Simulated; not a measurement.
# Charge state −1 of K_Mg in MgF2 (P4_2/mnm), part 2 of 2

How does the lattice of MgF2 (P4_2/mnm) respond to K_Mg at charge −1, and which states lie at the filling edge? The model is a cell of 72 host atoms with 1 Mg taken out and 1 K put in.

Plane-wave PAW DFT, PBEsol; relaxation and single points of a defect supercell at fixed charge in a uniform background.

So far: The structure; Relaxation, PBEsol.

### Step 3. Single point

Level of this step: plane-wave PAW DFT, PBEsol; single point of a charged defect supercell on the structure relaxed with PBEsol; PAW set soft_1.

Defect states can disperse in a cell of this size, so the energy is taken again at a 2×2×2 shifted mesh, on the relaxed structure. This run also reports how far each state near the gap is spread.

The sampling is now a 2×2×2 shifted mesh.

File qm1.point/input.yaml:

```yaml
crystal:
  checkpoint: "../qm1.relax.run"
  host: checkpoint
total_charge: -1
basis:
  ecutwfc: 420
  xc_grid: 2
hamiltonian:
  xc: pbesol
  pseudopotentials: { kind: paw, paw: { folder: soft_1 }, xc_functional: pbe }
kpoints:
  mp_grid: { grid: [2, 2, 2], shift: [0.5, 0.5, 0.5] }
scf:
  occupations: { method: fermi_dirac, width: 0.01 }
  max_iter: 80
output:
  forces: true
  eigenvalues: true
  charged_corrections:
    epsilon: [2.03, 2.03, 2.06]
    static_epsilon: [5.73, 5.73, 4.84]
    defect_position: [0.5, 0.5, 0.666667]
  eigenstates: { localisation: true }
  populations: true
  band_densities: [{ bands: [v1, v1] }, { bands: [c1, c1] }]
  write_density: true
  write_potential: true
  volumetric_format: npy
  elf: true
checkpoint:
  read: "../qm1.relax.run"
  write: "../qm1.point.run"
  compress: false
  write_wavefunctions: false
  write_every: 100000
```

The run is started by

```sh
$ dft run input.yaml --threads 4 --pin off --max-ram 15073MiB --backend cpu --events-out ev --progress --plain --runs-dir out
```

Numbers of over 12 decimals in the logs are rounded to 6 here.

What it wrote:

```text
[...]
Warning: the atoms were moved onto the symmetric positions of the space group found under crystal.symmetry.tolerance 1.0e-5 (fractional; [...]
Warning: at least one further symmetry operation maps every atom of the structure, as the run holds it, onto an atom to within 2.88e-5 (fractional), and is not used: no operation is sought that the atoms, as the run holds them, miss by more than 2.00e-5, [...]
Warning: checkpoint.read: the run can stay near the saved state's solution: 62 site(s) moved relative to the saved geometry (max |Δs| = 5.875e-6 fractional); [...]
crystal.checkpoint: the structure is that of <dir>, a `relax` run, at its step 6: its result, under pbesol at a charge of -1 e; 72 atoms read, 0 with a starting moment; crystal.structure_sha256 for this input is
[...]
Crystal: 72 atoms, lattice volume = 791.292 Å³
Basis set: ecut = 420 eV, 15483 PW (Γ), exchange–correlation on 128×128×128 points (8 copies of the dense FFT grid, shifted against one another)
Bands: 360, of which v1, the nominal top of the filled ones, is band 288 counted from 1 (287 counted from 0)
Symmetry: 2 space group operations
[...]
k-points: 2 of 8 (time reversal used)
[...]
iter 1 solved again at ethr=3.58e-8 eV; its pass at ethr=3.10e-3 eV (dr2=2.06e-4 eV) is discarded
[...]
SCF iter   3: F=-84025.118964 eV  HF=-84025.118964 eV  |F-HF|=5.88e-9  |Δ(HF+E_count)|=   2.63e-7  Δρ=2.32e-6  dr2=2.21e-8  ethr=1.74e-11  ⟨swp⟩=12.5  Hψ=4766  notcnv=0
SCF 1 converged in 3 iterations: F = -84025.118964 eV  dr2 = 2.21e-8
[...]
SCF converged after 3 iterations
Free energy (F): -84025.118964 eV
[...]
Internal energy: -84025.118964 eV  (E = F + TS)
E sigma→0 (E₀):  -84025.118964 eV
Fermi energy:    6.145842 eV
[...]
--- Forces (eV/Å), atoms counted from 1 ---
  atom   1  Mg     0.00012245    -0.00002814     0.00000000
  atom   2  Mg     0.00019951    -0.00014057     0.00057197
  [... 12 atoms left out ...]
  atom  15  F      0.00049882    -0.00032508     0.00000000
  [... 12 atoms left out ...]
  atom  28  F      0.00015014    -0.00033081    -0.00051548
  [... 5 atoms left out ...]
  atom  34  F      0.00015014    -0.00033081     0.00051548
  [... 13 atoms left out ...]
  atom  48  F     -0.00021013     0.00044972    -0.00017648
  [... 4 atoms left out ...]
  atom  53  F      0.00031958    -0.00058836     0.00000000
  atom  54  F     -0.00021013     0.00044972     0.00017648
  [... 1 atom left out ...]
  atom  56  Mg    -0.00000275     0.00021368    -0.00001408
  [... 5 atoms left out ...]
  atom  62  Mg    -0.00000275     0.00021368     0.00001408
  [... 5 atoms left out ...]
  atom  68  K     -0.00036968     0.00040729     0.00000000
  [... 2 atoms left out ...]
  atom  71  F     -0.00020406    -0.00068454     0.00000000
  [... 1 atom left out ...]
  max |Σ_I F_I| component: 6.38e-5 eV/Å
[...]
F Makov-Payne    = n/a  (the rows are of the electrons' constant alone; dft place-levels tells what screens the charge)
[...]
--- Band table (eV) ---
[...]
--- Löwdin populations: 72 sites ---
  site symbol       q [e]
     0     Mg      8.3465
     1     Mg      8.3463
  [... 12 atoms left out ...]
    14      F      7.7872
  [... 12 atoms left out ...]
    27      F      7.7888
  [... 5 atoms left out ...]
    33      F      7.7888
  [... 13 atoms left out ...]
    47      F      7.7889
  [... 4 atoms left out ...]
    52      F      7.7744
    53      F      7.7889
  [... 1 atom left out ...]
    55     Mg      8.3408
  [... 5 atoms left out ...]
    61     Mg      8.3408
  [... 5 atoms left out ...]
    67      K      8.1866
  [... 2 atoms left out ...]
    70      F      7.7872
  [... 1 atom left out ...]
  spilling = 0.004358 (of n_electrons = 576.000000)
--- Band densities, each state counted as filled ---
  window                                       electrons  max residual (eV)  cut levels
  bands: [v1, v1]                               2.000000             2.0e-9           0
  bands: [c1, c1]                               2.000000             2.1e-4           0
```

Run time: 42 s. Hardware: 4 threads of AMD EPYC 7R13 (Zen 3), shared host; peak memory 2.8 GiB.

Under PBEsol at a 2×2×2 shifted mesh the largest force component on this structure is 0.00 eV/Å.

States next to the filling edge at the first k-point, on the run's own zero (eigenstates.tsv). The participation number counts the atoms that a state is spread over, of 72; bands count from 0.

| spin | band | energy (eV) | occupation | participation | largest share on | share |
| --- | --- | --- | --- | --- | --- | --- |
| both | 282 | 2.286 | 2.00 | 9.5 | F48 | 0.16 |
| both | 283 | 2.326 | 2.00 | 8.6 | F28 | 0.17 |
| both | 284 | 2.333 | 2.00 | 3.9 | F15 | 0.35 |
| both | 285 | 2.382 | 2.00 | 11.7 | F28 | 0.14 |
| both | 286 | 2.416 | 2.00 | 7.3 | F54 | 0.18 |
| both | 287 | 2.449 | 2.00 | 7.9 | F48 | 0.18 |
| both | 288 | 9.845 | 0.00 | 69.0 | F46 | 0.02 |
| both | 289 | 11.018 | 0.00 | 54.0 | F51 | 0.03 |
| both | 290 | 11.097 | 0.00 | 53.7 | F3 | 0.03 |
| both | 291 | 11.202 | 0.00 | 54.0 | F11 | 0.04 |
| both | 292 | 12.072 | 0.00 | 60.2 | F3 | 0.03 |

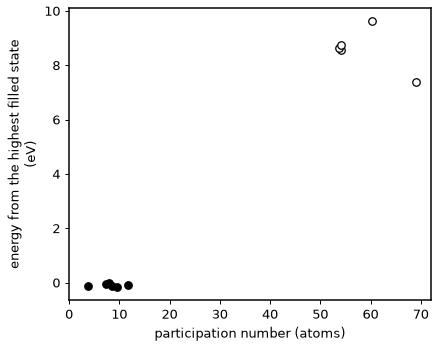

States next to the filling edge at the first k-point: energy against spread. Filled marks are occupied, open marks empty.

Under PBEsol at the first k-point of a 2×2×2 shifted mesh, the highest filled state is spread over 8 of 72 atoms, and the lowest empty one, 7.40 eV above it, is spread over 69 of 72 atoms.

Löwdin populations of the atoms near the centre, and their excess over far atoms of the same element, which can also hold differences between inequivalent host sites (the log counts sites from 0):

| atom | distance from the centre (Å) | electrons | excess |
| --- | --- | --- | --- |
| K68 | 0.00 | 8.187 | - |
| F15 | 2.27 | 7.787 | 0.009 |
| F71 | 2.28 | 7.787 | 0.009 |
| F28 | 2.37 | 7.789 | 0.011 |
| F34 | 2.38 | 7.789 | 0.011 |
| F48 | 2.38 | 7.789 | 0.011 |
| F54 | 2.38 | 7.789 | 0.011 |
| Mg62 | 3.10 | 8.341 | -0.006 |

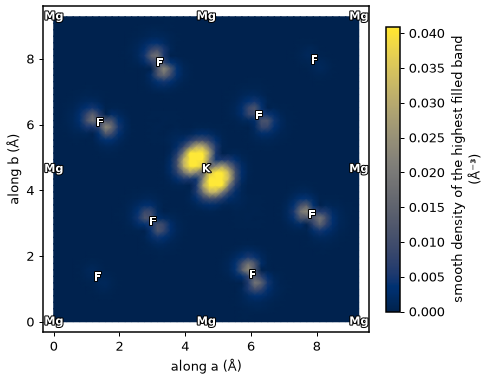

Smooth density of the highest filled band in the ab plane at fractional z = 0.667, through the centre, with atoms of Mg and F and K within 0.45 Å of it.

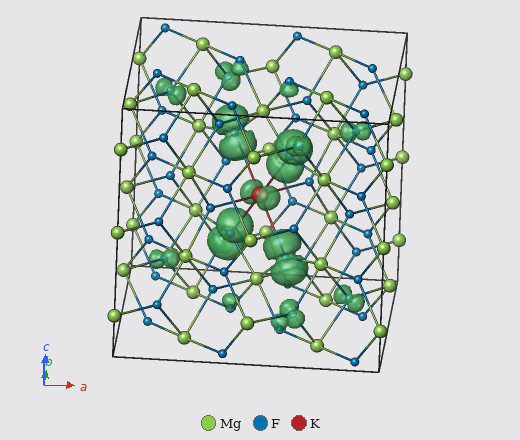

Surface of smooth density of the highest filled band = 0.03 Å⁻³, which holds about 70 % of the integral of its size.

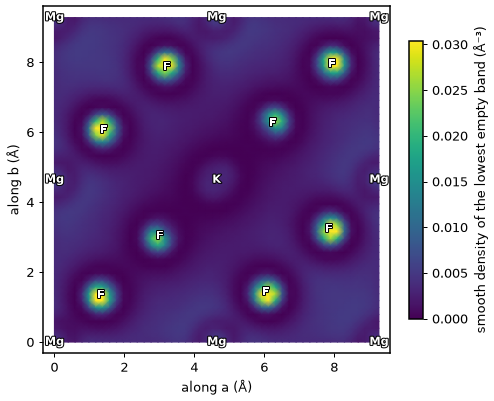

Smooth density of the lowest empty band in the ab plane at fractional z = 0.667, through the centre, with atoms of Mg and F and K within 0.45 Å of it.

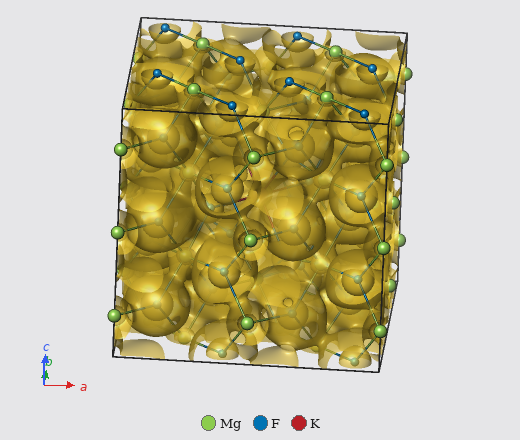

Surface of smooth density of the lowest empty band = 0.0025 Å⁻³, which holds about 70 % of the integral of its size.

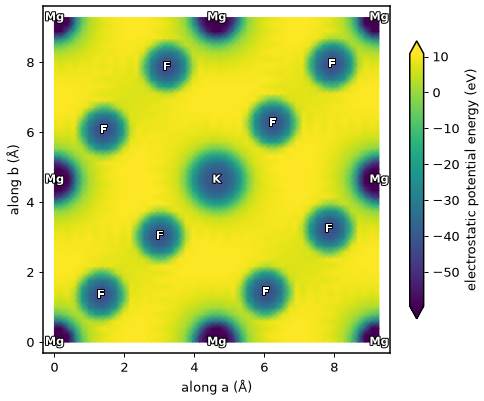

Electrostatic potential energy in the ab plane at fractional z = 0.667, through the centre, with atoms of Mg and F and K within 0.45 Å of it. With pseudopotentials it is smooth inside the atoms' cores, unlike the true potential.

From the caveats of place-levels on the PBEsol run of this state at a 2×2×2 shifted mesh, each cut to its opening words:

- charge −1: it parts from the run at its places by a charge that spreads by about 3.8 Å along one vector (1.6 Å or more is wide), by its potential at epsilon [2.03, 2.03, [...]
- charge −1: its alignment with the host at atomic sites is doubtful: the mean over the far sites moves by +0.0581 eV from their farther parts to their nearer, more than [...]
- charge −1: its displacements don't fall off away from the defect: farther atoms stand 0.01 Å off the host's places

### Step 4. Outcome

```yaml
charge: −1
total_moment: none, the run has no spin polarisation
energy_gained_in_the_first_finished_relaxation_of_this_state_as_set_up: 5.68 eV, from the randomly displaced start
largest_displacement_from_the_ideal_sites: 0.38 Å
neighbours_of_k68: F 2.28, F 2.28, F 2.37, F 2.37, F 2.38, F 2.38 Å
move_of_k68_off_its_site: 0.01 Å
highest_filled_state_at_the_first_k_point: spread over 8 of 72 atoms
lowest_empty_state_at_the_first_k_point: 7.40 eV above it, spread over 69 of 72 atoms
```

**Reading.** At charge −1 the cell relaxes by 5.68 eV from its start (a figure that depends in part on that start) in its first finished relaxation; after the last one (PBEsol) atoms stand up to 0.38 Å from the ideal sites; at the first k-point the highest filled state is spread over 8 of 72 atoms and the lowest empty one lies 7.40 eV above it. place-levels (PBEsol) holds charge −1 at 0 μB, and puts (0/−1) at 0.45 eV above the valence top, with a gap of 6.89 eV. The energy fell by 5.680 eV from the randomly displaced start; against the sites as typed, F48 ends farthest off, by 0.38 Å, once the mean shift is taken out. Against a neutral run at the same places, place-levels reads the difference in charge as wide (3.75 Å where it is widest against the cell, wide from 1.59 Å); the carrier so read can be that of either run. What this leaves open: PBEsol makes the gap too small and tends to spread out bound carriers.

[Logs are printed without paths, hosts, clocks, repeated set-up lines and the standing remarks that a program may print on its own settings, such as how far it seeks lower states.]

[Hosts, paths, dates, database ids (printed as entryN), source tags and the programs' standing remarks are cut or masked in the printed files.]

[A defect's name tells the site on which it was built; relaxed atoms can leave that site.]

[For some hosts the program warned that the k-mesh of the response run may be too coarse for force constants and the static dielectric constant; such warnings are not shown here.]
